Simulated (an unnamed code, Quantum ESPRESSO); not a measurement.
Consider CeSb, space group P4/mmm.

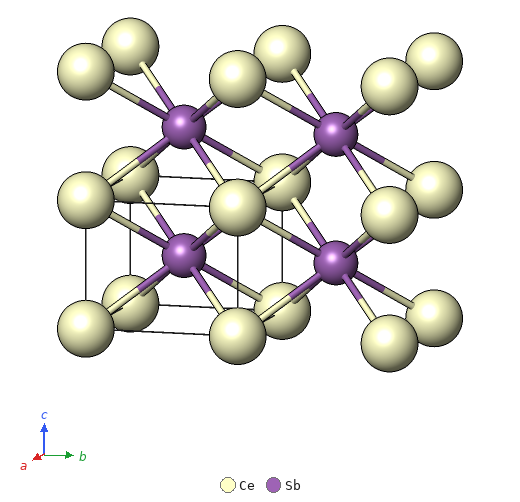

The structure (cerium light yellow, antimony purple). 1×2×2 cells are drawn. Some periodic images of atoms are drawn too.

```
Ce Sb
1.0
     4.11073    0.00000    0.00000
     0.00000    4.11073    0.00000
     0.00000    0.00000    3.38600
Ce Sb
1 1
Cartesian
  0.0000 0.0000 0.0000
  2.0554 2.0554 1.6930
```

Method: DFT PBEsol, scalar-relativistic, plane waves, norm-conserving pseudopotentials, 4f in core (unnamed code). Settings: cutoff 979.61 eV, 8×8×12 k-mesh, cold occupations, smearing width 0.27211 eV. The files freeze the 4f shell of Ce into the core, so its moment is left out.

No LO-TO term; unit eigenvectors of the mass-weighted matrix.

What does the calculation give for the vibrational modes at Γ?

2 atoms give 6 modes, of which three are translations at zero and 3 are optical. In the optical mode the centre of mass rests, so Sb takes the share M(Ce)/(M(Sb) + M(Ce)) = 54 % of the kinetic energy. The highest mode in this list at Γ, 126.6 cm⁻¹, has its largest share on Sb (54 % of the kinetic energy).

The modes at Γ (shares of kinetic energy by element, %):

```
mode  frequency (cm⁻¹)  Ce %  Sb %
   1               0.0    54    46
   2               0.0    54    46
   3               0.0    54    46
   4              65.9    46    54
   5             126.6    46    54
   6             126.6    46    54
```

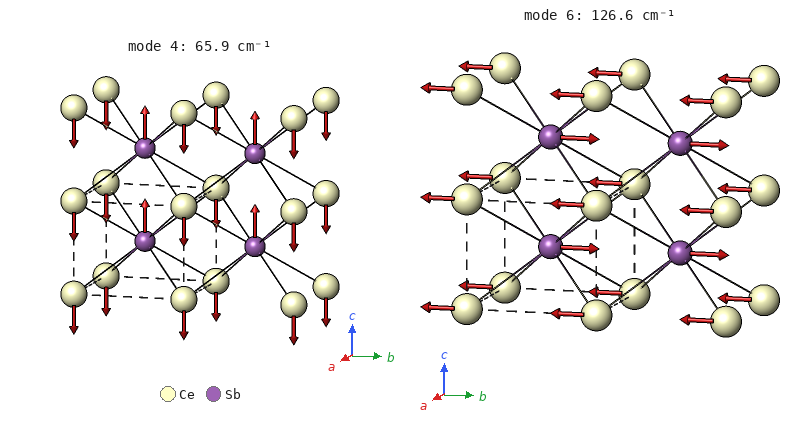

Displacement patterns of modes 4 and 6 at Γ; arrows are exaggerated. 1×2×2 cells are drawn.

Run time: 26 s on 8 threads of Arm Neoverse V2, shared host (unnamed code, DFPT phonons, PBEsol, CeSb, 2 atoms, k-mesh 8×8×12, cutoff 979.6 eV).

[Host names and launcher messages were left out of these logs when they were recorded.]

[Logs are printed without paths, hosts, clocks, repeated set-up lines and the standing remarks that a program may print on its own settings, such as how far it seeks lower states.]

[Hosts, paths, dates, database ids (printed as entryN), source tags and the programs' standing remarks are cut or masked in the printed files.]

[This study's Quantum ESPRESSO runs used version 7.5.]
